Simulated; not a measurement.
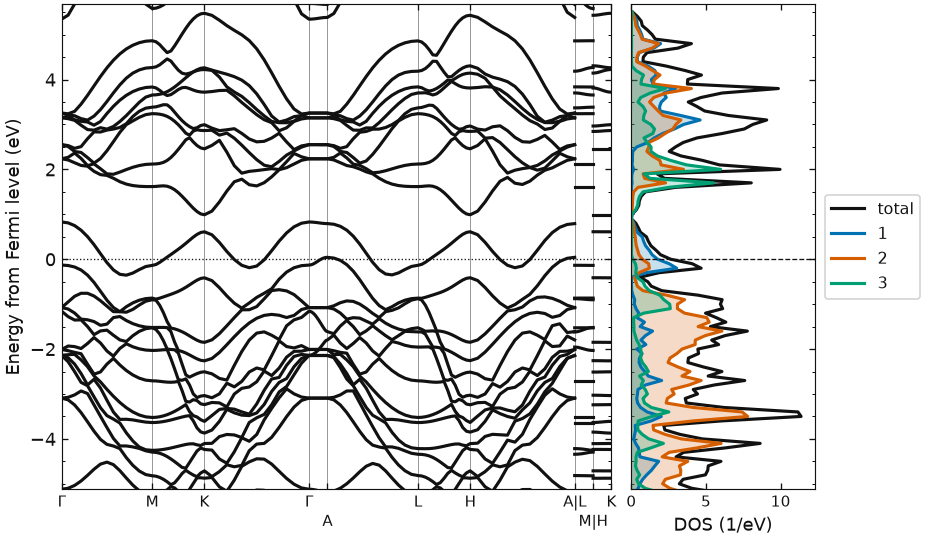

Band structure and density of states. Energies are counted from the Fermi level. The partial curves are projected on Löwdin-orthogonalised atomic shells.

System: NbMoS₄, space group P-6m2, 6 atoms in the cell; a = 3.27 Å, b = 3.27 Å, c = 13.92 Å, α = 90.00°, β = 90.00°, γ = 120.00°.

Level of theory: DFT PBE, scalar-relativistic, plane waves, PAW, no spin polarisation, 12×12×4 k mesh.

### Assign each number in the legend. The candidates: Mo, Nb, S.

1 is Nb; 2 is S; 3 is Mo.

### Metal, semiconductor or insulator?

A metal: bands cross the Fermi level along this path.

The structure is an invented one, so it need not be a known or stable phase.

Run time: the PBE single point behind this took 2.7 min (wall time) on one thread of Intel Xeon Platinum 8259CL (Skylake/Cascade Lake). Shared host; development build.
